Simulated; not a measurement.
Run report: C2H7NOSi, geometry relaxation (part 1 of 2)

C2H7NOSi, SMILES NC([SiH3])=CO, computed with RKS PBE-D4/def2-SVP.

The geometry: force-field start. Figures and captions count atoms from 1; the log counts them from 0 in places.

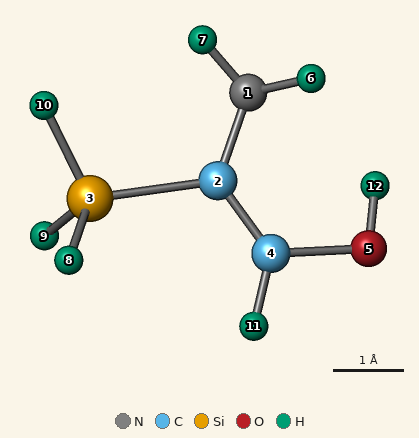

*The starting structure (ball-and-stick view, seen on its broad side; atoms are numbered from 1 in the order of the input).*

## Input
```yaml
crystal:
  periodic: [false, false, false]
  atoms:
    - {symbol: N, position_ang: [-0.407400, 1.381600, 0.043900]}
    - {symbol: C, position_ang: [-0.137600, 0.064200, -0.027400]}
    - {symbol: Si, position_ang: [1.361600, -0.557200, 0.896000]}
    - {symbol: C, position_ang: [-0.798600, -0.790400, -0.739600]}
    - {symbol: O, position_ang: [-2.038000, -0.445600, -1.376100]}
    - {symbol: H, position_ang: [-0.723700, 1.802900, -0.885700]}
    - {symbol: H, position_ang: [0.331000, 1.998500, 0.411300]}
    - {symbol: H, position_ang: [2.244500, -1.413200, 0.015500]}
    - {symbol: H, position_ang: [0.985200, -1.294200, 2.163500]}
    - {symbol: H, position_ang: [2.207100, 0.625300, 1.331700]}
    - {symbol: H, position_ang: [-0.682000, -1.857200, -0.848900]}
    - {symbol: H, position_ang: [-2.265000, 0.430200, -0.950100]}
basis:
  gaussian: {orbitals: def2-SVP}
hamiltonian: {xc: pbe, dispersion: d4}
relax: {f_tol: 0.03, max_steps: 200}
```

Command:
```bash
dft run in.yaml --threads 4 --pin off --events-out ev --progress --plain --max-ram 10444MiB
```

## The program's output
```
Functional definition: PBE
  name "PBE"
  cite "Perdew, Burke & Ernzerhof, Phys. Rev. Lett. 77, 3865 (1996) doi:10.1103/PhysRevLett.77.3865"
  parent pbe
  parameter kappa = 0.804
  parameter beta = 0.06672455060314922
  exchange = pbe_x(kappa = kappa, mu = beta*pi^2/3)
  correlation = pbe_c(beta = beta)
1233 factors; their error is unknown
mean field evaluation 1: about -13574.0288 eV, gradient 6.5e1 eV
mean field evaluation 2: about -13554.6259 eV, gradient 1.1e2 eV
mean field evaluation 4: about -13583.4060 eV, gradient 1.1e1 eV
mean field evaluation 8: about -13583.6789 eV, gradient 2.7e-1 eV
mean field evaluation 16: about -13583.5990 eV, gradient 2.4e-3 eV
mean field -13583.59903279 eV, -499.1880571609 hartree, gradient 4.1e-5 eV, S^2 0.000000; 0 other end points of the search recorded, 0 dependent functions left out
the calculation of the forces begins
reference -13583.59906853 eV, -499.1880584742 hartree; 24, 24 occupied and 85, 85 virtual orbitals, 1233 factors
relax step   1: F+E_penalty+E_count = -13583.84570163 eV  Δ(F+E_penalty+E_count) = +0.000e0 eV  max|allowed force component| = 4.517e0 eV/Å  Δτ_max = 0.0000 Å  (30 SCF iters, accepted)
these checks for a lower state are left out or cut short: starts, cluster_reference, orbital_swaps, neighbouring_geometries, increment
1233 factors; their error is unknown
mean field -13583.96155917 eV, -499.2013797598 hartree, gradient 1.5e-5 eV, S^2 0.000000; 0 other end points of the search recorded, 0 dependent functions left out
[... from here on the field's lines of each further geometry are left out, up to the last ...]
relax step   2: F+E_penalty+E_count = -13584.20553083 eV  Δ(F+E_penalty+E_count) = -3.598e-1 eV  max|allowed force component| = 1.822e0 eV/Å  Δτ_max = 0.1000 Å  (30 SCF iters, accepted)
relax step   3: F+E_penalty+E_count = -13584.29148473 eV  Δ(F+E_penalty+E_count) = -8.595e-2 eV  max|allowed force component| = 8.389e-1 eV/Å  Δτ_max = 0.1322 Å  (30 SCF iters, accepted)
relax step   4: F+E_penalty+E_count = -13584.30752415 eV  Δ(F+E_penalty+E_count) = -1.604e-2 eV  max|allowed force component| = 6.158e-1 eV/Å  Δτ_max = 0.2000 Å  (30 SCF iters, accepted)
relax step   5: F+E_penalty+E_count = -13584.35757923 eV  Δ(F+E_penalty+E_count) = -5.006e-2 eV  max|allowed force component| = 2.447e-1 eV/Å  Δτ_max = 0.0789 Å  (31 SCF iters, accepted)
relax step   6: F+E_penalty+E_count = -13584.39697939 eV  Δ(F+E_penalty+E_count) = -3.940e-2 eV  max|allowed force component| = 1.364e-1 eV/Å  Δτ_max = 0.1833 Å  (31 SCF iters, accepted)
relax step   7: F+E_penalty+E_count = -13584.42603526 eV  Δ(F+E_penalty+E_count) = -2.906e-2 eV  max|allowed force component| = 6.885e-1 eV/Å  Δτ_max = 0.1964 Å  (31 SCF iters, accepted)
relax step   8: F+E_penalty+E_count = -13584.44998186 eV  Δ(F+E_penalty+E_count) = -2.395e-2 eV  max|allowed force component| = 8.194e-1 eV/Å  Δτ_max = 0.1529 Å  (31 SCF iters, accepted)
relax step   9: F+E_penalty+E_count = -13584.51698443 eV  Δ(F+E_penalty+E_count) = -6.700e-2 eV  max|allowed force component| = 2.871e-1 eV/Å  Δτ_max = 0.2000 Å  (30 SCF iters, accepted)
relax step  10: F+E_penalty+E_count = -13584.55821209 eV  Δ(F+E_penalty+E_count) = -4.123e-2 eV  max|allowed force component| = 1.482e-1 eV/Å  Δτ_max = 0.2000 Å  (30 SCF iters, accepted)
relax step  11: F+E_penalty+E_count = -13584.57959916 eV  Δ(F+E_penalty+E_count) = -2.139e-2 eV  max|allowed force component| = 1.718e-1 eV/Å  Δτ_max = 0.2000 Å  (29 SCF iters, accepted)
relax step  12: F+E_penalty+E_count = -13584.58641035 eV  Δ(F+E_penalty+E_count) = -6.811e-3 eV  max|allowed force component| = 2.414e-1 eV/Å  Δτ_max = 0.0970 Å  (31 SCF iters, accepted)
relax step  13: F+E_penalty+E_count = -13584.58977148 eV  Δ(F+E_penalty+E_count) = -3.361e-3 eV  max|allowed force component| = 5.267e-2 eV/Å  Δτ_max = 0.0348 Å  (32 SCF iters, accepted)
the calculation of the forces begins
reference -13584.34531289 eV, -499.2154824487 hartree; 24, 24 occupied and 85, 85 virtual orbitals, 1233 factors
relax step  14: F+E_penalty+E_count = -13584.58991515 eV  Δ(F+E_penalty+E_count) = -1.437e-4 eV  max|allowed force component| = 2.697e-2 eV/Å  Δτ_max = 0.0116 Å  (33 SCF iters, accepted)
1233 factors; their error is unknown
mean field evaluation 128: about -13584.3453 eV, gradient 2.4e-3 eV
```

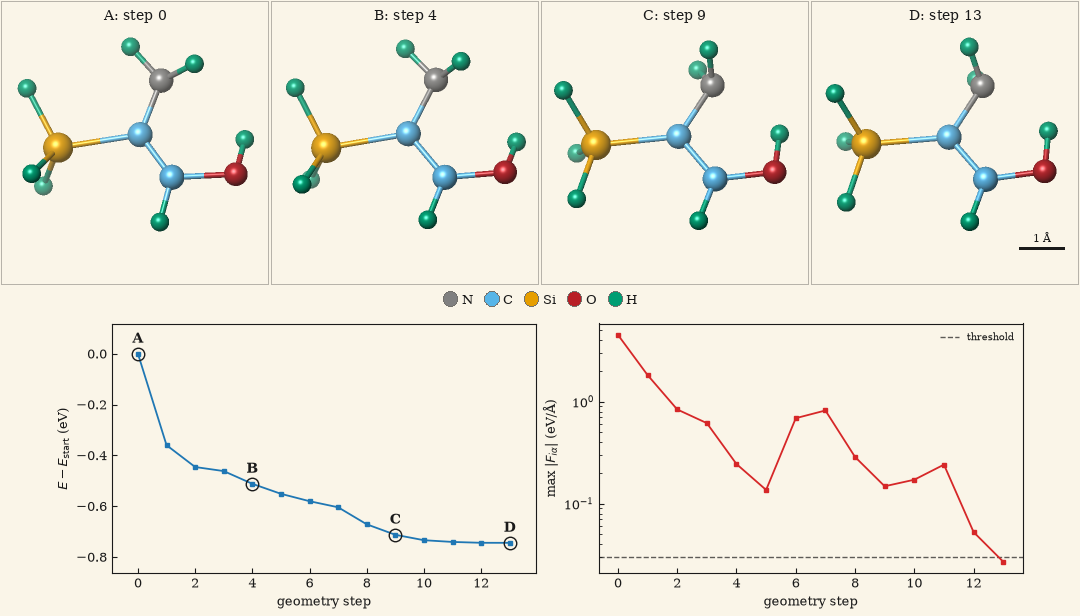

*Frames of the relaxation (ball-and-stick view, seen at a tilt) above the curves, on which the letters mark them (the first geometry is step 0 here and step 1 in the log).*

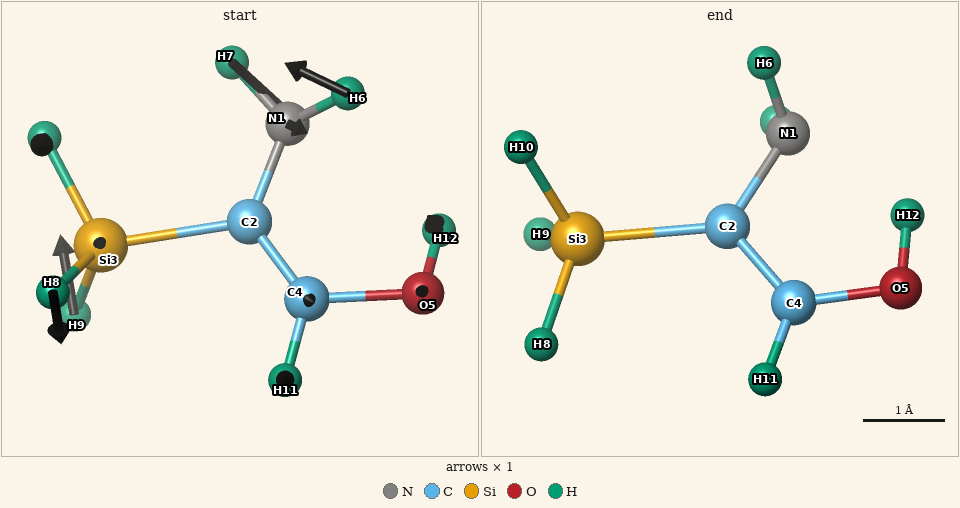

*Before (left) and after (right) the relaxation, at one scale (ball-and-stick view, seen at a tilt). The black arrows give the displacements, at true length.*

After 13 geometry steps the energy has fallen by 0.744 eV. Largest force component: 4.5 eV/Å at the start, 0.027 eV/Å at the end. H7 moves most after the best rigid fit: 1.45 Å. Largest moves by element: H 1.45 Å, N 0.29 Å, C 0.15 Å, Si 0.14 Å, O 0.14 Å. Among the contacts that change: N1–C2 1.347 → 1.457 Å, C4–O5 1.435 → 1.336 Å, C2–C4 1.294 → 1.369 Å, N1–H6 1.069 → 1.029 Å. Among the angles that change: N1–C2–C4 125.0° → 111.9°, O5–C4–H11 106.6° → 114.6°, Si3–C2–C4 117.6° → 124.5°. (Atoms are counted from 1 in the order of the input.)

```
mean field -13584.34527545 eV, -499.2154810730 hartree, gradient 2.0e-5 eV, S^2 0.000000; 1 other end points of the search recorded, 0 dependent functions left out
the calculation of the forces begins
reference -13584.34531289 eV, -499.2154824487 hartree; 24, 24 occupied and 85, 85 virtual orbitals, 1233 factors
Total energy: -13584.58995259 eV, -499.2244727919 hartree
Atom 0 at    -0.685984     1.328136     0.019945 Å, force     0.003918    -0.006525    -0.000266 eV/Å
Atom 1 at    -0.104263    -0.004173    -0.072382 Å, force    -0.017622     0.004446    -0.009097 eV/Å
Atom 2 at     1.463231    -0.508385     0.799626 Å, force     0.012735     0.005244     0.010347 eV/Å
Atom 3 at    -0.847519    -0.831842    -0.870889 Å, force     0.022878    -0.021715     0.007286 eV/Å
Atom 4 at    -1.964822    -0.400870    -1.463940 Å, force    -0.019297     0.026972    -0.003381 eV/Å
Atom 5 at    -0.038827     2.052264    -0.320554 Å, force     0.004795     0.004208     0.001739 eV/Å
Atom 6 at    -0.913898     1.579720     0.991453 Å, force     0.000857     0.002103     0.005269 eV/Å
Atom 7 at     1.784049    -1.947017     0.488904 Å, force    -0.003086    -0.000024    -0.001756 eV/Å
Atom 8 at     1.339732    -0.346471     2.297146 Å, force    -0.002800    -0.000315    -0.007023 eV/Å
Atom 9 at     2.631068     0.355429     0.382598 Å, force    -0.007300    -0.002917    -0.001870 eV/Å
Atom 10 at    -0.592436    -1.883371    -1.081047 Å, force     0.007866    -0.002216     0.004572 eV/Å
Atom 11 at    -1.993232     0.551479    -1.136761 Å, force    -0.002945    -0.009261    -0.005821 eV/Å
Dipole moment:     0.022353     0.324904     0.131729 e Å
```

## Trajectory as extended XYZ (Å, eV, eV/Å), 14 frames, from step=1 to step=14
```
12
Properties=species:S:1:pos:R:3:forces:R:3 step=1 energy=-13583.84570
N    -0.4074    1.3816    0.0439   -1.3170   3.7380  -1.2438
C    -0.1376    0.0642   -0.0274    3.5752  -0.1494   1.8257
Si    1.3616   -0.5572    0.8960    0.5450  -0.2497   0.3872
C    -0.7986   -0.7904   -0.7396   -4.5168  -1.7321  -2.6616
O    -2.0380   -0.4456   -1.3761    1.2436   0.8451   0.8616
H    -0.7237    1.8029   -0.8857    0.3455  -0.5211   1.2073
H     0.3310    1.9985    0.4113   -0.2038  -0.3385   0.0210
H     2.2445   -1.4132    0.0155   -0.1361  -0.0655   0.1423
H     0.9852   -1.2942    2.1635    0.0906  -0.0400  -0.1441
H     2.2071    0.6253    1.3317   -0.1368  -0.0031  -0.0888
H    -0.6820   -1.8572   -0.8489    0.5971  -0.6755   0.1246
H    -2.2650    0.4302   -0.9501   -0.0865  -0.8080  -0.4313
12
Properties=species:S:1:pos:R:3:forces:R:3 step=2 energy=-13584.20553
N    -0.4176    1.4289    0.0440   -0.6926   1.2703  -0.6298
C    -0.0886    0.0838   -0.0469    1.0835  -0.7437   0.6348
Si    1.3946   -0.5705    0.9086    0.1242  -0.0229   0.0834
C    -0.8497   -0.8114   -0.7047   -1.8223   0.2467  -1.5182
O    -2.0069   -0.4214   -1.4261    0.8469   0.1569   1.0035
H    -0.7788    1.8387   -0.8443    0.1977  -0.2745   0.4010
H     0.3096    2.0564    0.3987    0.0308  -0.2041   0.0748
H     2.2384   -1.4978    0.0685   -0.0462   0.0501   0.0150
H     1.0277   -1.3256    2.1617   -0.0044   0.0582   0.0010
H     2.2181    0.6347    1.3080    0.0097  -0.0741  -0.0205
H    -0.6708   -1.8815   -0.8553    0.3100  -0.0858   0.1979
H    -2.2989    0.4107   -0.9780   -0.0373  -0.3769  -0.2429
12
Properties=species:S:1:pos:R:3:forces:R:3 step=3 energy=-13584.29148
N    -0.4278    1.4521    0.0097   -0.2931   0.2171  -0.0671
C    -0.0726    0.0867   -0.0611    0.2337  -0.5927  -0.1057
Si    1.3958   -0.5740    0.9245   -0.0146   0.0728  -0.1335
C    -0.8443   -0.7984   -0.7661   -0.8389   0.6103  -0.2524
O    -2.0306   -0.4160   -1.3978    0.6639  -0.0485   0.4851
H    -0.6974    1.8553   -0.8995    0.0360  -0.1212   0.0380
H     0.2760    2.0621    0.4356   -0.0180  -0.1395   0.0304
H     2.2228   -1.5190    0.0922   -0.0165  -0.0008   0.0109
H     1.0190   -1.3062    2.1856   -0.0365   0.0438   0.0217
H     2.2377    0.6192    1.3087    0.0276  -0.0270   0.0041
H    -0.6304   -1.8699   -0.9142    0.1368   0.1181   0.1017
H    -2.3710    0.3530   -0.8833    0.1197  -0.1324  -0.1334
```

The run behind this (12 atoms in its input) took 19 s on 4 threads of Arm Neoverse V1. The host was shared, so the time is rough. The program was a development build.
